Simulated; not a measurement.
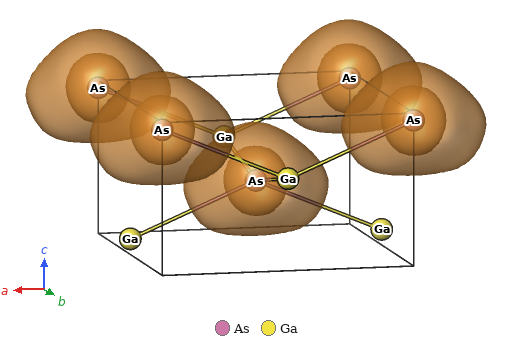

*GaAs. Isosurface of the electron localisation function at 0.55 (orange), seen at an oblique angle. Only the valence region is drawn (cores and ρ < 0.01 e/Å³ removed). Sticks mark near contacts.*

Space group Imm2; a structure from a database of computed crystals, not necessarily the ambient phase; computed pressure about −4 GPa in this cell.

Level of theory: Kohn-Sham DFT of a periodic cell, PBEsol, spin-orbit coupling, built-in PAW.

Core electrons are frozen (PAW), and the valence fields are smoothed inside the atomic spheres.

```yaml
crystal:
  lattice:
    - [4.95610, 0.00000, 0.00000]
    - [0.00000, 5.26341, 0.00000]
    - [0.00000, 0.00000, 2.96967]
  atoms:
    - { symbol: As, position: [0.00000, 0.00000, 0.95242] }
    - { symbol: As, position: [0.50000, 0.50000, 0.45242] }
    - { symbol: Ga, position: [0.00000, 0.50000, 0.10206] }
    - { symbol: Ga, position: [0.50000, 0.00000, 0.60206] }
```

Question: Identify the bonds, lone pairs and shells in this picture.

Answer: The ELF exceeds this value in two regions on As in which the atom's valence shell and bonds are merged, counted in one cell of 4 atoms. Any copies at cell faces, edges or corners count once. Along the contacts the grid gives the following. Ga–As (2.67 Å): the ELF is about 0.60 at the midpoint.

Question: Does the calculation make it a metal, or give it a gap?

Answer: It is metallic or semimetallic at this level of theory: no gap opens.

Time and hardware: the PBEsol band structure with spin-orbit coupling behind this (2 atoms in its input) took 15 s (wall time) on 2 threads of Intel Xeon 6975P-C (Granite Rapids), with a peak memory of 0.65 GiB. Launch command: `dft run input.yaml --threads 2 --pin off --max-ram 5632MiB --backend cpu --events-out ev --progress --plain --runs-dir out`. The host was shared, and the program was a development build.
